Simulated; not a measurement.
Run report: TiAl, single-point calculation

The run: single-point calculation of TiAl (slab, 20 atoms in the cell). Method and program: DFT, r2SCAN, plane waves, PAW, no spin polarisation.

The structure derives from an entry of the Crystallography Open Database. Figures and captions count atoms from 1; the log counts them from 0 in places.

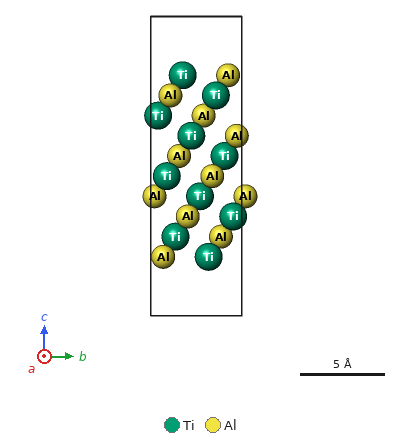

Figure 1. The structure (spheres-only view of the cell of the calculation, with the vacuum cut short, along the a axis). An atom can appear more than once, as a periodic image.

**Input**
```yaml
crystal:
  lattice:
    - [4.9420127934, 0.0, 0.0]
    - [-1.7452346169, 5.4108137932, 0.0]
    - [0.0, 0.0, 25.8074455838]
  atoms:
    - { symbol: Ti, position: [0.5476410311, 0.6349059793, 0.2906138066] }
    - { symbol: Al, position: [0.5476410311, 0.1349059793, 0.2906138066] }
    - { symbol: Ti, position: [0.0952820622, 0.2698119586, 0.3371440718] }
    - { symbol: Al, position: [0.0952820622, 0.7698119586, 0.3371440718] }
    - { symbol: Ti, position: [0.6429230932, 0.9047179378, 0.383674337] }
    - { symbol: Al, position: [0.6429230932, 0.4047179378, 0.383674337] }
    - { symbol: Ti, position: [0.1905641243, 0.5396239171, 0.4302046022] }
    - { symbol: Al, position: [0.1905641243, 0.0396239171, 0.4302046022] }
    - { symbol: Ti, position: [0.7382051554, 0.1745298964, 0.4767348674] }
    - { symbol: Al, position: [0.7382051554, 0.6745298964, 0.4767348674] }
    - { symbol: Ti, position: [0.2858461865, 0.8094358757, 0.5232651326] }
    - { symbol: Al, position: [0.2858461865, 0.3094358757, 0.5232651326] }
    - { symbol: Ti, position: [0.8334872175, 0.444341855, 0.5697953978] }
    - { symbol: Al, position: [0.8334872175, 0.944341855, 0.5697953978] }
    - { symbol: Ti, position: [0.3811282486, 0.0792478343, 0.616325663] }
    - { symbol: Al, position: [0.3811282486, 0.5792478343, 0.616325663] }
    - { symbol: Ti, position: [0.9287692797, 0.7141538135, 0.6628559282] }
    - { symbol: Al, position: [0.9287692797, 0.2141538135, 0.6628559282] }
    - { symbol: Ti, position: [0.4764103108, 0.3490597928, 0.7093861934] }
    - { symbol: Al, position: [0.4764103108, 0.8490597928, 0.7093861934] }
basis:
  ecutwfc: 500
kpoints:
  mp_grid: { grid: [8, 7, 1] }
hamiltonian:
  xc: r2scan
scf:
  occupations: { method: gaussian, width: 0.1 }
  lower_state_search: "off"
  eigensolver: { kind: davidson }
output:
  forces: true
  eigenvalues: true
  stress: true
efield:
  axis: 3
  dipole_correction: true
  ramp_width: 0.04
```

Command:
```bash
dft run input.yaml --threads 4 --pin off --max-ram 10240MiB --backend cpu --events-out ev --progress --plain --runs-dir out
```

**Output**
```
Engine: dft, x86_64-unknown-linux-gnu
Pseudopotentials: kind: paw
Pseudopotential: Ti, paw, valence charge 12, recommended cutoff 500 eV (meta_gga), Ti.paw
Pseudopotential: Al, paw, valence charge 3, recommended cutoff 500 eV (meta_gga), Al.paw
Functional definition: r2SCAN
  parameter k0 = 0.174
  parameter k1 = 0.065
  parameter a1 = 4.9479
  exchange = r2scan_x(k0 = k0, k1 = k1, a1 = a1)
  correlation = r2scan_c
Crystal: 20 atoms, lattice volume = 690.099 Å³
Basis set: ecut = 500 eV, 17523 PW (Γ), exchange–correlation on 160×180×768 points (64 copies of the dense FFT grid, shifted against one another)
Bands: 95, of which v1, the nominal top of the filled ones, is band 75 counted from 1 (74 counted from 0)
Symmetry: 1 space group operations
k-points: 29 of 56 (time reversal used)
Non-local potential: Ti, projectors of the file, l = 0: 3, l = 1: 2, l = 2: 3, l = 3: 1
Non-local potential: Al, projectors of the file, l = 0: 2, l = 1: 2, l = 2: 1
PAW form: soft (Blöchl's): semilocal exchange-correlation on the pseudo side does not see the compensation charge
PAW frozen core: Ti, regenerated for the run's functional (the file was generated under x = pbe(κ = 0.804, μ = 0.2195149727645171), c = pbe(β = 0.06672455060314922))
PAW frozen core: Al, regenerated for the run's functional (the file was generated under x = pbe(κ = 0.804, μ = 0.2195149727645171), c = pbe(β = 0.06672455060314922))
PAW one-centre angular grid: Ti, 590 points (default); XC on 160 Gauss nodes
PAW one-centre angular grid: Al, 302 points (default); XC on 160 Gauss nodes
Initial density: superposition of atomic densities (neutral atoms: chi_scale 0, normalization atom), corrected by the library's trained network
Initial wavefunctions: pseudopotential atomic-orbital guess
Functional: x = r2scan, c = r2scan; τ floored in thin density (d = 2e-4 eV/Å³)
SCF iter   1: F=-30447.349207 eV  HF=-30449.611158 eV  |F-HF|=2.26e0  |Δ(HF+E_count)|=         —  Δρ=1.12e-2  dr2=2.76e0  dr2_τ=1.96e-1  ethr=1.77e-3  p=0.000 e·Å  D=5.36e-12 V/Å  ΔV_dip=-0.00 eV  dr2_dipole=3.70e-10  V_vac-E_F(+/−)=3.86/3.86 eV  ⟨swp⟩=13.2  Hψ=14699  notcnv=2
efield: sawtooth ramp at fractional position 0.9800 (placed from the atoms, in the widest stretch of the axis that holds none; the zero of the levels goes with the place), width 0.0400; the density the first Hamiltonian is built on has a dipole p = 0.000 e·Å; the dipole correction subtracts the counter field D = 5.36e-12 V/Å, which shifts the + side's vacuum level by -0.00 eV against the − side's; the planar-averaged density in the ramp window peaks in size at 4.1e-6 e/Å³
preconditioner: auto → LDOS  [metal: Δε(μ)=0.010 eV  Ē_g=3.992 eV  σ=0.100 eV  W_gap=0.06  n_scr=108 (ndim 8)  ℏωp=11.8 eV  f_vac=0.447  D(μ)=17.23/eV (n_scr^D=108)  β→1.0]
iter 2 solved again at ethr=8.41e-5 eV; its pass at ethr=1.77e-3 eV (dr2=1.26e-1 eV) is discarded
SCF iter   2: F=-30449.569621 eV  HF=-30449.846921 eV  |F-HF|=2.77e-1  |Δ(HF+E_count)|=   2.36e-1  Δρ=6.10e-3  dr2=3.23e-1  dr2_τ=3.97e-2  ethr=8.41e-5  p=-0.000 e·Å  D=-2.35e-7 V/Å  ΔV_dip=0.00 eV  dr2_dipole=4.79e-6  V_vac-E_F(+/−)=3.86/3.86 eV  ⟨swp⟩=9.8  Hψ=16636  notcnv=0
eigensolver tolerance schedule calibrated: the retry pair's looser diagonalisation under-reported the residual by θ = 0.61 (0.46/decade); ethr = c·dr2/N_el runs at the constant in force after the calibration composes with the one it found (an armed cap, an earlier calibration), c = 4.7e-3
SCF iter   3: F=-30449.786023 eV  HF=-30449.823013 eV  |F-HF|=3.70e-2  |Δ(HF+E_count)|=   2.39e-2  Δρ=1.70e-3  dr2=4.34e-2  dr2_τ=8.41e-4  ethr=1.02e-5  p=-0.000 e·Å  D=-1.51e-7 V/Å  ΔV_dip=0.00 eV  dr2_dipole=6.80e-7  V_vac-E_F(+/−)=3.83/3.83 eV  ⟨swp⟩=6.4  Hψ=11069  notcnv=0
SCF iter   4: F=-30449.819537 eV  HF=-30449.821085 eV  |F-HF|=1.55e-3  |Δ(HF+E_count)|=   1.93e-3  Δρ=3.92e-4  dr2=2.13e-3  dr2_τ=2.86e-5  ethr=1.37e-6  p=-0.000 e·Å  D=-7.56e-7 V/Å  ΔV_dip=0.00 eV  dr2_dipole=4.92e-7  V_vac-E_F(+/−)=3.85/3.85 eV  ⟨swp⟩=6.0  Hψ=8869  notcnv=0
SCF iter   5: F=-30449.820986 eV  HF=-30449.821086 eV  |F-HF|=9.94e-5  |Δ(HF+E_count)|=   6.48e-7  Δρ=1.25e-4  dr2=1.77e-4  dr2_τ=9.00e-6  ethr=6.71e-8  p=-0.000 e·Å  D=-9.63e-7 V/Å  ΔV_dip=0.00 eV  dr2_dipole=2.98e-11  V_vac-E_F(+/−)=3.85/3.85 eV  ⟨swp⟩=6.0  Hψ=9771  notcnv=0
SCF iter   6: F=-30449.821110 eV  HF=-30449.821110 eV  |F-HF|=4.64e-7  |Δ(HF+E_count)|=   2.41e-5  Δρ=3.98e-5  dr2=1.18e-5  dr2_τ=3.63e-7  ethr=5.58e-9  p=-0.000 e·Å  D=-2.81e-7 V/Å  ΔV_dip=0.00 eV  dr2_dipole=3.02e-9  V_vac-E_F(+/−)=3.86/3.86 eV  ⟨swp⟩=6.0  Hψ=9413  notcnv=0
SCF iter   7: F=-30449.821116 eV  HF=-30449.821117 eV  |F-HF|=1.22e-6  |Δ(HF+E_count)|=   7.60e-6  Δρ=1.35e-5  dr2=2.02e-6  dr2_τ=1.11e-7  ethr=3.73e-10  p=-0.000 e·Å  D=-6.38e-9 V/Å  ΔV_dip=0.00 eV  dr2_dipole=6.75e-10  V_vac-E_F(+/−)=3.86/3.86 eV  ⟨swp⟩=6.1  Hψ=10179  notcnv=0
SCF iter   8: F=-30449.821117 eV  HF=-30449.821117 eV  |F-HF|=2.40e-7  |Δ(HF+E_count)|=   4.63e-8  Δρ=4.33e-6  dr2=3.56e-7  dr2_τ=7.57e-9  ethr=6.36e-11  p=-0.000 e·Å  D=-7.76e-8 V/Å  ΔV_dip=0.00 eV  dr2_dipole=1.66e-11  V_vac-E_F(+/−)=3.86/3.86 eV  ⟨swp⟩=6.0  Hψ=10292  notcnv=0
SCF iter   9: F=-30449.821117 eV  HF=-30449.821117 eV  |F-HF|=3.89e-10  |Δ(HF+E_count)|=   4.38e-8  Δρ=1.27e-6  dr2=1.61e-8  dr2_τ=5.00e-10  ethr=1.12e-11  p=-0.000 e·Å  D=-2.99e-8 V/Å  ΔV_dip=0.00 eV  dr2_dipole=3.83e-13  V_vac-E_F(+/−)=3.86/3.86 eV  ⟨swp⟩=5.6  Hψ=8916  notcnv=0
SCF 1 converged in 9 iterations: F = -30449.821117 eV  dr2 = 1.61e-8
  Residual-converged pass: ⟨swp⟩=2.1  Hψ=4667  notcnv=0  max |occ|·‖R‖ = 6.6e-6 eV (tolerance 6.7e-6 eV)  dr2=1.60e-8  dr2_τ=5.03e-10  dr2_onsite=7.66e-10  max |Δocc| = 2.8e-9
  greatest PAW one-centre occupation: 1.001 electrons in one spin orbital (limit 2), on the Ti atom at site 8 (counted from 0), in its partial waves of l = 1
SCF converged after 9 iterations
Free energy (F): -30449.821117 eV
Harris-Foulkes:  -30449.821117 eV  (|F-HF|=3.89e-10)
Internal energy: -30449.729428 eV  (E = F + TS)
E sigma→0 (E₀):  -30449.775273 eV
Entropy (-TS):   -0.091690 eV (-4.584 meV/atom)
Fermi energy:    3.190035 eV
Dipole field:    D = 0.000000 V/Å  (p = 0.000002 e·Å, saw-weighted, corrected)
Work function:   Φ+ = 3.8563 eV   Φ− = 3.8563 eV
Levels:          The Fermi level and band energies are counted from a zero that moves with the ramp; work functions are not
--- Per-component energies (eV) ---
  E_band       = -2955.256513
  E_kinetic    = 2951.538115
  E_local      = -104249.222539  (includes V_loc(G=0)·N_el)
  E_nonlocal   = 182.755932
  E_hartree    = 50765.657638
  E_xc         = -1290.982668
  E_vxc        = -1631.530660  (∫ρ·V_xc dr)
  E_paw        = -15304.788610  (= ΣΔE_a)
  E_vpaw       = -1843.518756  (= ΣTr[D̂ρ^β])
  E_aug_tail   = 0.000920  (compensation charges beyond the density's cutoff)
  E_vtau       = 103.414561  (kinetic-family band-sum trace: ∫τ·v_τ [+ j·A + Jᵃ·Aᵃ] dr)
  E_efield     = 0.000000  (sawtooth field / dipole correction)
  E_vefield    = 0.000000  (∫n·V_field dr)
  E_ewald      = 36498.447436
  E_core_change = -3.135652  (= ΣΔE_core)
  E_smearing   = -0.091690  (= −TS)
  E_closure    = 0.000000  (closes the sum)
  Σ components = -30449.821117   (vs F -30449.821117, Δ=0.00e0)
--- Forces (eV/Å), atoms counted from 1 ---
  atom   1  Ti     0.21746635     0.08011222     0.68583367
  atom   2  Al    -0.23614722     0.25197393     0.28893742
  atom   3  Ti     0.00311961     0.10856370    -0.26182704
  atom   4  Al     0.05246386    -0.15944083    -0.35249413
  atom   5  Ti    -0.05933246    -0.15258393    -0.20518216
  atom   6  Al    -0.01146446    -0.01473247    -0.27854308
  atom   7  Ti     0.00607799    -0.12313827     0.23609841
  atom   8  Al     0.01350602    -0.00186385    -0.05722999
  atom   9  Ti     0.00328483    -0.00525982     0.12172994
  atom  10  Al     0.02181664     0.02155726     0.00475995
  atom  11  Ti    -0.00328959     0.00526769    -0.12172711
  atom  12  Al    -0.02181664    -0.02155653    -0.00475988
  atom  13  Ti    -0.00607831     0.12313904    -0.23609609
  atom  14  Al    -0.01350723     0.00186362     0.05722962
  atom  15  Ti     0.05933053     0.15258387     0.20518562
  atom  16  Al     0.01146540     0.01473205     0.27854273
  atom  17  Ti    -0.00311865    -0.10854706     0.26182927
  atom  18  Al    -0.05246721     0.15944292     0.35249413
  atom  19  Ti    -0.21745941    -0.08011003    -0.68583418
  atom  20  Al     0.23614890    -0.25197395    -0.28893692
  max |Σ_I F_I| component: 2.96e-5 eV/Å
--- Stress (GPa, compression-positive) ---
       -1.383472       0.067313       0.013740
        0.067313      -2.095747      -0.400736
        0.013740      -0.400736      -0.757610
  P = ⅓ Tr σ = -1.4123 GPa (-14.123 kbar)
--- Band table (eV; the first three rows and the last of 29) ---
  k-point 0: bands = ["-56.3868", "-56.3868", "-55.9315", "-55.9315", "-55.7563", "-55.7190", "-55.6977", "-55.6897", "-55.6785", "-55.6752", "-31.7546", "-31.7546", "-31.6011", "-31.6011", "-31.4856", "-31.4854", "-31.2458", "-31.2402", "-31.2191", "-31.2190", "-31.1500", "-31.1095", "-31.1055", "-31.0796", "-31.0628", "-31.0556", "-31.0425", "-31.0422", "-31.0399", "-31.0353", "-31.0150", "-30.9515", "-30.8581", "-30.8475", "-30.8156", "-30.7677", "-30.6987", "-30.6977", "-30.6606", "-30.6555", "-6.2012", "-5.4591", "-4.3327", "-2.9809", "-1.9904", "-1.9208", "-1.6329", "-1.6003", "-1.1991", "-0.8313", "0.1687", "0.4466", "0.6549", "0.8871", "1.0613", "1.1056", "1.2588", "1.3560", "1.3644", "1.3882", "1.4320", "1.5538", "1.6921", "1.8169", "1.9345", "2.1818", "2.2529", "2.2927", "2.5164", "2.5578", "2.6254", "2.6469", "2.8378", "2.9071", "2.9990", "3.1646", "3.3403", "3.6267", "3.6480", "3.7999", "3.9418", "4.0233", "4.1544", "4.1905", "4.2603", "4.3266", "4.5298", "4.5393", "4.6090", "4.6797", "4.8059", "4.8787", "4.9324", "5.0078", "5.1397"]
  k-point 1: bands = ["-56.3868", "-56.3868", "-55.9315", "-55.9314", "-55.7542", "-55.7183", "-55.7028", "-55.6916", "-55.6830", "-55.6666", "-31.7546", "-31.7546", "-31.6010", "-31.6009", "-31.4852", "-31.4850", "-31.2461", "-31.2400", "-31.2191", "-31.2190", "-31.1433", "-31.1079", "-31.1022", "-31.0790", "-31.0673", "-31.0539", "-31.0499", "-31.0469", "-31.0355", "-31.0323", "-31.0116", "-30.9573", "-30.8665", "-30.8476", "-30.8149", "-30.7738", "-30.7022", "-30.6904", "-30.6594", "-30.6507", "-6.0877", "-5.3499", "-4.2300", "-2.8968", "-2.7627", "-2.2717", "-1.5900", "-1.5118", "-0.9467", "-0.4709", "0.0125", "0.3067", "0.7038", "0.9096", "0.9678", "0.9924", "1.1092", "1.1927", "1.3044", "1.3184", "1.4893", "1.5895", "1.7245", "1.9162", "1.9701", "2.1957", "2.2750", "2.3441", "2.4519", "2.5133", "2.6263", "2.7312", "2.7936", "2.9454", "3.0735", "3.1967", "3.3365", "3.4829", "3.6398", "3.7782", "3.9005", "4.0220", "4.0877", "4.3200", "4.3843", "4.4824", "4.5080", "4.6176", "4.7883", "4.8580", "4.8883", "4.9530", "5.0398", "5.1011", "5.2429"]
  k-point 2: bands = ["-56.3867", "-56.3867", "-55.9314", "-55.9314", "-55.7482", "-55.7160", "-55.7134", "-55.6997", "-55.6806", "-55.6588", "-31.7546", "-31.7546", "-31.6007", "-31.6006", "-31.4842", "-31.4840", "-31.2468", "-31.2396", "-31.2191", "-31.2190", "-31.1245", "-31.1036", "-31.0960", "-31.0781", "-31.0747", "-31.0593", "-31.0510", "-31.0474", "-31.0434", "-31.0258", "-31.0067", "-30.9719", "-30.8826", "-30.8475", "-30.8193", "-30.7813", "-30.6980", "-30.6867", "-30.6628", "-30.6364", "-5.7532", "-5.0282", "-3.9322", "-3.6645", "-3.0597", "-2.6276", "-2.1112", "-1.3718", "-0.7898", "-0.1657", "0.1437", "0.4293", "0.6212", "0.6570", "0.7576", "0.8509", "0.9793", "1.0303", "1.1551", "1.3484", "1.4667", "1.6284", "1.6938", "1.8363", "2.0124", "2.0577", "2.2888", "2.3457", "2.4643", "2.4926", "2.7066", "2.8400", "2.9086", "2.9683", "3.0889", "3.2022", "3.2225", "3.3541", "3.6407", "3.7958", "4.0169", "4.1988", "4.2731", "4.4855", "4.5852", "4.6210", "4.7542", "4.8793", "4.9590", "4.9770", "5.0629", "5.1381", "5.2563", "5.2952", "5.3779"]
  k-point 28: bands = ["-56.3867", "-56.3867", "-55.9315", "-55.9314", "-55.7552", "-55.7186", "-55.6995", "-55.6895", "-55.6819", "-55.6716", "-31.7547", "-31.7547", "-31.6025", "-31.6025", "-31.4860", "-31.4859", "-31.2456", "-31.2401", "-31.2219", "-31.2216", "-31.1508", "-31.1240", "-31.1061", "-31.0859", "-31.0574", "-31.0522", "-31.0448", "-31.0423", "-31.0345", "-31.0307", "-31.0143", "-30.9533", "-30.8601", "-30.8468", "-30.8158", "-30.7692", "-30.7006", "-30.6935", "-30.6596", "-30.6550", "-4.7615", "-4.2756", "-3.4896", "-2.7725", "-2.4890", "-2.1495", "-2.0701", "-1.8417", "-1.5221", "-1.2503", "-1.1902", "-1.0537", "-0.4834", "-0.1405", "0.1770", "0.5719", "0.8964", "0.9428", "1.2746", "1.4661", "1.5167", "1.5556", "1.7020", "1.8158", "2.0117", "2.0977", "2.3974", "2.5016", "2.7017", "2.7412", "2.8836", "3.0302", "3.0864", "3.2713", "3.3430", "3.4186", "3.5207", "3.6299", "3.7303", "3.7766", "3.9357", "4.0096", "4.0235", "4.0479", "4.0789", "4.2496", "4.3071", "4.4097", "4.5061", "4.5961", "4.6854", "4.7275", "4.7793", "4.8093", "4.9496"]
```

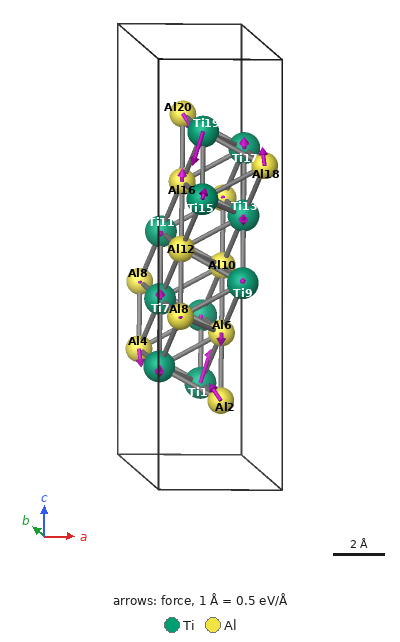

Figure 2. Forces on the atoms as pink arrows (ball-and-stick view of the cell of the calculation, with the vacuum cut short, seen slightly off an axis; atoms are numbered from 1 in the order of the input); the smallest are left out. The largest act on Ti1, Ti19 (0.72 eV/Å); Al2, Al20 (0.45 eV/Å); Al4, Al18 (0.39 eV/Å); Ti3, Ti17 (0.28 eV/Å), among others. The geometry is not a stationary point of this energy.

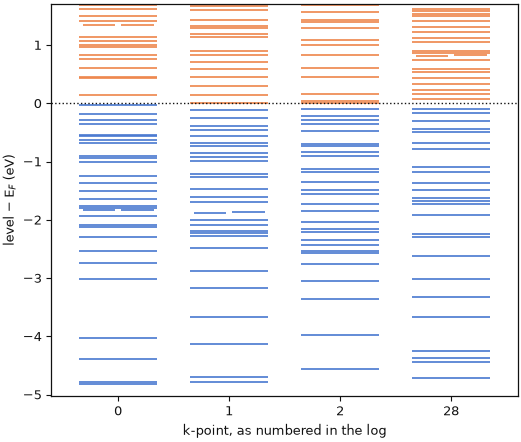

Figure 3. Kohn–Sham levels near the Fermi level (dotted) at the few k-points that the log prints; levels within 0.02 eV of each other stand side by side. The system is metallic on the full mesh.

**Results in brief**

- outcome: converged
- electrons treated: 150
- free energy: −30449.8211 eV
- Fermi energy: 3.190 eV
- gap on the k-point mesh: none (metallic)
- largest force (length of the vector): 0.724 eV/Å
- hardware: 4 threads of Intel Xeon (Granite Rapids), 32 GiB of memory available, shared host
- wall time: 1.8 min (CPU time 7 min)
- peak memory: 4.1 GiB

Settings chosen away from the usual ones: scf.lower_state_search set to off; scf.eigensolver.kind set to davidson.
